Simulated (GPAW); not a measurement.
# The band structure of BaS

BaS (space group Fm3̄m, No. 225); a = 6.388 Å. These bands were computed with PBE in GPAW (a plane-wave cutoff of 450 eV). Dots are the computed points. Zero is the top of the valence band.

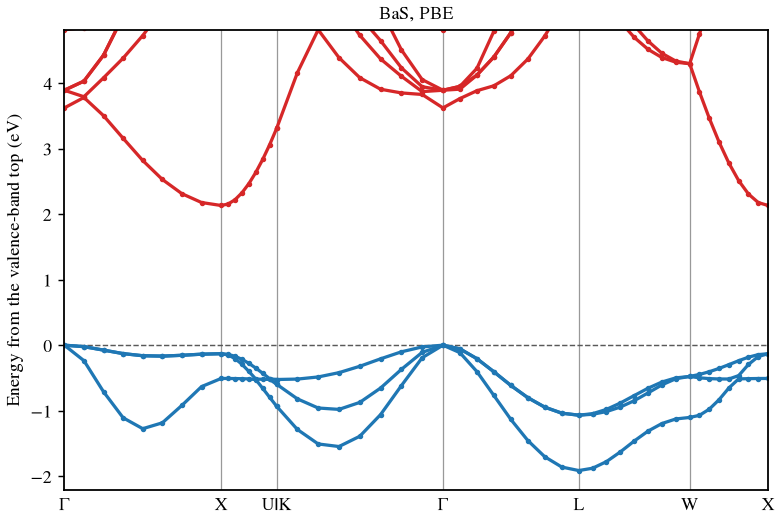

## Read from the plot

1. Where on the path is the highest filled state?
2. Where is the bottom of the conduction band?
3. Is the gap on this path direct, and how large is it?

## Answers

1. At Γ.
2. At X.
3. Indirect, 2.13 eV; the smallest vertical gap is 2.26 eV.

PBE as a rule gives too small a gap, so the measured one is probably larger. Spin–orbit coupling isn't included.

Wall times in the study that this comes from, which may hold more runs than are used here (GPAW, PBE, BaS, 2 atoms, cutoff 450 eV), all on 4 MPI ranks of Arm Neoverse V2, shared host:

| run | k-mesh | wall time |
| --- | --- | --- |
| SCF | 6×6×6 | 4.3 s |
| bands | – | 6.6 s |

Each time is that of one step. Some steps read the files of earlier runs, which need not all be listed here.
